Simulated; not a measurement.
# Geometry relaxation, with input and output: CH$_{3}$FMgSi

System: CH$_{3}$FMgSi.
Method: RKS PBE0-D4/def2-TZVP.

Figures and captions count atoms from 1; the log counts them from 0 in places.

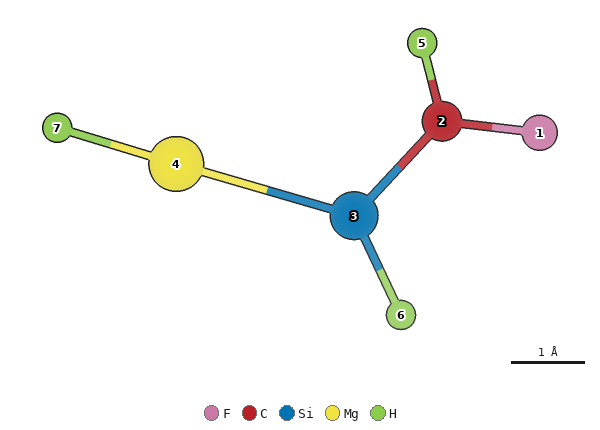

Figure 1. The starting structure (ball-and-stick view, seen at a tilt; atoms are numbered from 1 in the order of the input). Sticks mark near contacts.

**Input file**
```yaml
crystal:
  periodic: [false, false, false]
  atoms:
    - {symbol: F, position_ang: [1.353458, -2.208695, 0.883391]}
    - {symbol: C, position_ang: [0.697578, -1.288118, 0.150523]}
    - {symbol: Si, position_ang: [0.063941, 0.255559, 0.739274]}
    - {symbol: Mg, position_ang: [-1.128999, 1.718128, -0.960798]}
    - {symbol: H, position_ang: [0.595017, -1.617709, -0.904125]}
    - {symbol: H, position_ang: [0.344571, 0.453947, 2.208743]}
    - {symbol: H, position_ang: [-1.925566, 2.686890, -2.117007]}
basis:
  gaussian: {orbitals: def2-TZVP}
hamiltonian: {xc: pbe0, dispersion: d4}
relax: {f_tol: 0.005, max_steps: 200}
```

Machine: 2 threads of Intel Xeon @ 2.50GHz, 11 GiB of memory available, shared host.

Command:
```bash
dft run in.yaml --threads 2 --pin off --events-out ev --progress --plain --max-ram 4352MiB
```

**The program's output**
```
Functional definition: PBE0
  name "PBE0"
  cite "Adamo & Barone, J. Chem. Phys. 110, 6158 (1999) doi:10.1063/1.478522"
  cite "Perdew, Burke & Ernzerhof, Phys. Rev. Lett. 77, 3865 (1996) doi:10.1103/PhysRevLett.77.3865"
  parent pbe
  parameter a = 0.25
  parameter kappa = 0.804
  parameter beta = 0.06672455060314922
  exchange = (1 - a)*pbe_x(kappa = kappa, mu = beta*pi^2/3) + a*exact_x
  correlation = pbe_c(beta = beta)
1024 factors; their error is unknown
mean field evaluation 1: about -17108.4288 eV, gradient 4.5e1 eV
mean field evaluation 2: about -17092.1877 eV, gradient 8.1e1 eV
mean field evaluation 4: about -17114.0959 eV, gradient 4.2e0 eV
mean field evaluation 8: about -17114.1365 eV, gradient 2.2e-1 eV
mean field evaluation 16: about -17114.2012 eV, gradient 1.9e-4 eV
mean field -17114.20118517 eV, -628.9352931329 hartree, gradient 1.8e-5 eV, S^2 0.000000; 0 other end points of the search recorded, 0 dependent functions left out
the calculation of the forces begins
reference -17114.20122243 eV, -628.9352945022 hartree; 22, 22 occupied and 127, 127 virtual orbitals, 1024 factors
relax step   1: F+E_penalty+E_count = -17114.31379349 eV  Δ(F+E_penalty+E_count) = +0.000e0 eV  max|allowed force component| = 6.230e-1 eV/Å  Δτ_max = 0.0000 Å  (28 SCF iters, accepted)
these checks for a lower state are left out or cut short: starts, cluster_reference, orbital_swaps, neighbouring_geometries, increment
1024 factors; their error is unknown
mean field -17114.22027822 eV, -628.9359947895 hartree, gradient 1.7e-5 eV, S^2 0.000000; 0 other end points of the search recorded, 0 dependent functions left out
the calculation of the forces begins
reference -17114.22031536 eV, -628.9359961543 hartree; 22, 22 occupied and 127, 127 virtual orbitals, 1024 factors
relax step   2: F+E_penalty+E_count = -17114.33350826 eV  Δ(F+E_penalty+E_count) = -1.971e-2 eV  max|allowed force component| = 3.011e-1 eV/Å  Δτ_max = 0.0308 Å  (32 SCF iters, accepted)
these checks for a lower state are left out or cut short: starts, cluster_reference, orbital_swaps, neighbouring_geometries, increment
1024 factors; their error is unknown
mean field evaluation 32: about -17114.2160 eV, gradient 1.9e-5 eV
mean field -17114.21603819 eV, -628.9358389712 hartree, gradient 1.9e-5 eV, S^2 0.000000; 0 other end points of the search recorded, 0 dependent functions left out
the calculation of the forces begins
reference -17114.21607536 eV, -628.9358403371 hartree; 22, 22 occupied and 127, 127 virtual orbitals, 1024 factors
relax step   3: F+E_penalty+E_count = -17114.32936252 eV  Δ(F+E_penalty+E_count) = +4.146e-3 eV  max|allowed force component| = 2.708e-1 eV/Å  Δτ_max = 0.0353 Å  (31 SCF iters, rejected (line search))
these checks for a lower state are left out or cut short: starts, cluster_reference, orbital_swaps, neighbouring_geometries, increment
1024 factors; their error is unknown
mean field -17114.22259256 eV, -628.9360798400 hartree, gradient 1.6e-5 eV, S^2 0.000000; 0 other end points of the search recorded, 0 dependent functions left out
the calculation of the forces begins
reference -17114.22262972 eV, -628.9360812054 hartree; 22, 22 occupied and 127, 127 virtual orbitals, 1024 factors
relax step   4: F+E_penalty+E_count = -17114.33594588 eV  Δ(F+E_penalty+E_count) = -2.438e-3 eV  max|allowed force component| = 9.438e-2 eV/Å  Δτ_max = 0.0177 Å  (32 SCF iters, accepted)
these checks for a lower state are left out or cut short: starts, cluster_reference, orbital_swaps, neighbouring_geometries, increment
1024 factors; their error is unknown
mean field -17114.22302216 eV, -628.9360956274 hartree, gradient 1.6e-5 eV, S^2 0.000000; 0 other end points of the search recorded, 0 dependent functions left out
the calculation of the forces begins
reference -17114.22305931 eV, -628.9360969925 hartree; 22, 22 occupied and 127, 127 virtual orbitals, 1024 factors
relax step   5: F+E_penalty+E_count = -17114.33634552 eV  Δ(F+E_penalty+E_count) = -3.996e-4 eV  max|allowed force component| = 1.583e-2 eV/Å  Δτ_max = 0.0059 Å  (33 SCF iters, accepted)
these checks for a lower state are left out or cut short: starts, cluster_reference, orbital_swaps, neighbouring_geometries, increment
1024 factors; their error is unknown
mean field -17114.22305460 eV, -628.9360968193 hartree, gradient 1.6e-5 eV, S^2 0.000000; 0 other end points of the search recorded, 0 dependent functions left out
the calculation of the forces begins
reference -17114.22309174 eV, -628.9360981845 hartree; 22, 22 occupied and 127, 127 virtual orbitals, 1024 factors
relax step   6: F+E_penalty+E_count = -17114.33637532 eV  Δ(F+E_penalty+E_count) = -2.980e-5 eV  max|allowed force component| = 1.028e-2 eV/Å  Δτ_max = 0.0029 Å  (33 SCF iters, accepted)
these checks for a lower state are left out or cut short: starts, cluster_reference, orbital_swaps, neighbouring_geometries, increment
1024 factors; their error is unknown
mean field -17114.22305232 eV, -628.9360967359 hartree, gradient 1.6e-5 eV, S^2 0.000000; 0 other end points of the search recorded, 0 dependent functions left out
the calculation of the forces begins
reference -17114.22308947 eV, -628.9360981009 hartree; 22, 22 occupied and 127, 127 virtual orbitals, 1024 factors
relax step   7: F+E_penalty+E_count = -17114.33638385 eV  Δ(F+E_penalty+E_count) = -8.533e-6 eV  max|allowed force component| = 3.415e-3 eV/Å  Δτ_max = 0.0027 Å  (33 SCF iters, accepted)
1024 factors; their error is unknown
mean field evaluation 64: about -17092.3707 eV, gradient 8.1e1 eV
```

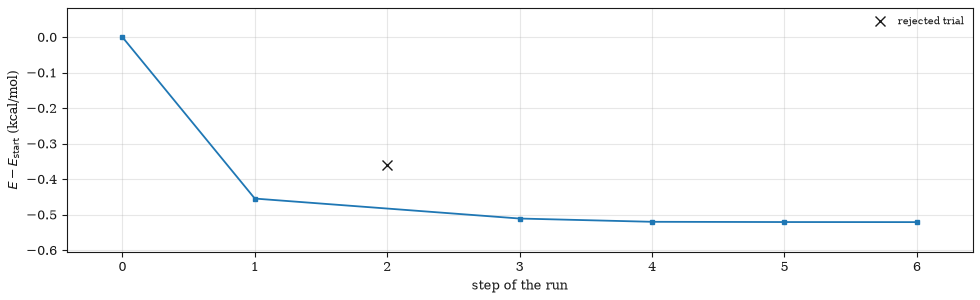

Figure 2. Progress of the relaxation, step by step (the first geometry is step 0 here and step 1 in the log).

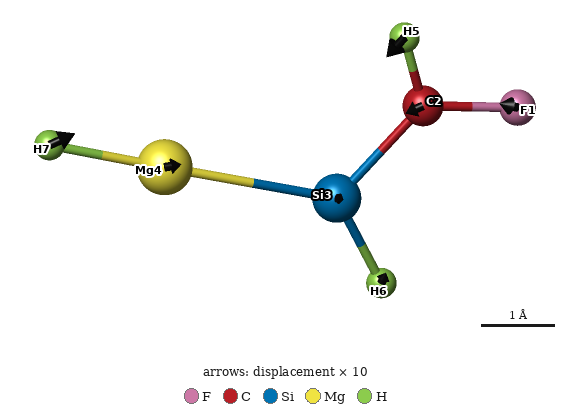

Figure 3. The starting structure with the displacements as black arrows, magnified 10 times (ball-and-stick view, seen at a tilt). The two geometries are laid on each other by the best rigid fit. After 6 geometry steps the energy has fallen by 0.52 kcal/mol. Largest force component: 0.62 eV/Å at the start, 0.0034 eV/Å at the end. The line search rejected the trial step at point 2 (counted from 0) and went back. The largest moves after the best rigid fit, 0.039 Å, are those of H5 and H7. By element the largest moves are H 0.039 Å, F 0.030 Å, C 0.026 Å, Mg 0.024 Å, Si 0.011 Å. Distances before and after: C2–Si3 1.769 → 1.742 Å, C2–H5 1.110 → 1.090 Å, Si3–H6 1.509 → 1.490 Å, Si3–Mg4 2.540 → 2.529 Å. (Atoms are counted from 1 in the order of the input.)

```
mean field -17114.22305232 eV, -628.9360967359 hartree, gradient 4.8e-5 eV, S^2 0.000000; 1 other end points of the search recorded, 0 dependent functions left out
the calculation of the forces begins
reference -17114.22308947 eV, -628.9360981009 hartree; 22, 22 occupied and 127, 127 virtual orbitals, 1024 factors
Total energy: -17114.33642100 eV, -628.9402629578 hartree
Atom 0 at     1.344180    -2.191989     0.860842 Å, force    -0.002273     0.003415    -0.001959 eV/Å
Atom 1 at     0.684871    -1.265052     0.147946 Å, force     0.002501    -0.003191     0.003394 eV/Å
Atom 2 at     0.067232     0.249448     0.747693 Å, force     0.000096    -0.001248    -0.002139 eV/Å
Atom 3 at    -1.116442     1.699583    -0.952683 Å, force    -0.000386     0.000914     0.000478 eV/Å
Atom 4 at     0.578904    -1.585994    -0.888407 Å, force    -0.000178     0.000172    -0.000447 eV/Å
Atom 5 at     0.347259     0.441194     2.198899 Å, force     0.000089     0.000171     0.000630 eV/Å
Atom 6 at    -1.906003     2.652811    -2.114290 Å, force     0.000150    -0.000234     0.000044 eV/Å
Dipole moment:    -0.212100     0.336344    -0.154612 e Å
```

**Trajectory as extended XYZ (Å, eV, eV/Å), 7 frames, from step=1 to step=7**
```
7
Properties=species:S:1:pos:R:3:forces:R:3 step=1 energy=-17114.31379
F     1.3535   -2.2087    0.8834   -0.1505   0.2049  -0.1992
C     0.6976   -1.2881    0.1505   -0.2323   0.3552  -0.1905
Si    0.0639    0.2556    0.7393    0.3162  -0.6020   0.0219
Mg   -1.1290    1.7181   -0.9608    0.0027  -0.0054  -0.0094
H     0.5950   -1.6177   -0.9041    0.0869   0.1365   0.6230
H     0.3446    0.4539    2.2087   -0.0624  -0.0404  -0.3040
H    -1.9256    2.6869   -2.1170    0.0393  -0.0487   0.0582
7
Properties=species:S:1:pos:R:3:forces:R:3 step=2 energy=-17114.33351
F     1.3510   -2.1914    0.8677   -0.0490   0.0358  -0.0559
C     0.6864   -1.2732    0.1474   -0.0899   0.2231  -0.0136
Si    0.0645    0.2544    0.7428    0.1365  -0.3011  -0.0136
Mg   -1.1159    1.6992   -0.9573   -0.0149   0.0165  -0.0079
H     0.5808   -1.5988   -0.8932    0.0280   0.0327   0.1792
H     0.3421    0.4466    2.1992   -0.0096  -0.0074  -0.0797
H    -1.9088    2.6633   -2.1065   -0.0012   0.0005  -0.0086
7
Properties=species:S:1:pos:R:3:forces:R:3 step=3 energy=-17114.32936 accepted=F
F     1.3240   -2.1999    0.8712    0.1138   0.0539  -0.0307
C     0.7141   -1.2524    0.1408   -0.2708  -0.1467   0.0944
Si    0.0672    0.2484    0.7431    0.0576   0.0383  -0.0295
Mg   -1.1209    1.6984   -0.9536    0.0238   0.0137  -0.0033
H     0.5793   -1.5924   -0.8853    0.0879   0.0370  -0.0525
H     0.3470    0.4404    2.1929   -0.0034   0.0045   0.0257
H    -1.9107    2.6575   -2.1092   -0.0090  -0.0007  -0.0041
7
Properties=species:S:1:pos:R:3:forces:R:3 step=4 energy=-17114.33595
F     1.3440   -2.1963    0.8541    0.0233  -0.0227   0.0308
C     0.6856   -1.2651    0.1477    0.0183  -0.0453   0.0108
Si    0.0694    0.2456    0.7506   -0.0509   0.0944  -0.0211
Mg   -1.1151    1.6981   -0.9494   -0.0001  -0.0014  -0.0064
H     0.5772   -1.5822   -0.8883   -0.0105   0.0005  -0.0456
H     0.3430    0.4508    2.1999    0.0161  -0.0216   0.0236
H    -1.9041    2.6492   -2.1147    0.0038  -0.0039   0.0079
7
Properties=species:S:1:pos:R:3:forces:R:3 step=5 energy=-17114.33635
F     1.3447   -2.1942    0.8596    0.0034  -0.0055   0.0077
C     0.6852   -1.2667    0.1484   -0.0034   0.0158  -0.0037
Si    0.0677    0.2483    0.7476   -0.0009  -0.0024  -0.0079
Mg   -1.1160    1.6987   -0.9526   -0.0016   0.0016  -0.0021
H     0.5795   -1.5859   -0.8888   -0.0020   0.0009   0.0053
H     0.3451    0.4461    2.1986    0.0035  -0.0090  -0.0004
H    -1.9061    2.6536   -2.1128    0.0011  -0.0014   0.0012
7
Properties=species:S:1:pos:R:3:forces:R:3 step=6 energy=-17114.33637
F     1.3450   -2.1931    0.8608    0.0019  -0.0022   0.0046
C     0.6856   -1.2662    0.1485   -0.0071   0.0103  -0.0079
Si    0.0673    0.2488    0.7469    0.0024  -0.0054   0.0001
Mg   -1.1163    1.6993   -0.9532   -0.0007   0.0008  -0.0001
H     0.5790   -1.5866   -0.8881    0.0018  -0.0004   0.0049
H     0.3458    0.4434    2.1982    0.0012  -0.0024  -0.0016
H    -1.9064    2.6543   -2.1131    0.0004  -0.0007   0.0000
7
Properties=species:S:1:pos:R:3:forces:R:3 step=7 energy=-17114.33638
F     1.3442   -2.1920    0.8608   -0.0023   0.0034  -0.0020
C     0.6849   -1.2651    0.1479    0.0025  -0.0032   0.0034
Si    0.0672    0.2494    0.7477    0.0001  -0.0012  -0.0021
Mg   -1.1164    1.6996   -0.9527   -0.0004   0.0009   0.0005
H     0.5789   -1.5860   -0.8884   -0.0002   0.0002  -0.0004
H     0.3473    0.4412    2.1989    0.0001   0.0002   0.0006
H    -1.9060    2.6528   -2.1143    0.0001  -0.0002   0.0000
```

**Summary**

| quantity | value |
| --- | --- |
| outcome | converged |
| total energy | −17114.3364 eV |
| mean-field energy | −17114.2231 eV |
| dispersion energy | −0.1133 eV |
| SCF solution under orbital rotations | stable |
| largest force (length of the vector) at the end | 0.005 eV/Å |
| dipole moment | 2.05 D |
| wall time | 29 s (CPU time 56 s) |
| peak memory | 0.33 GiB |
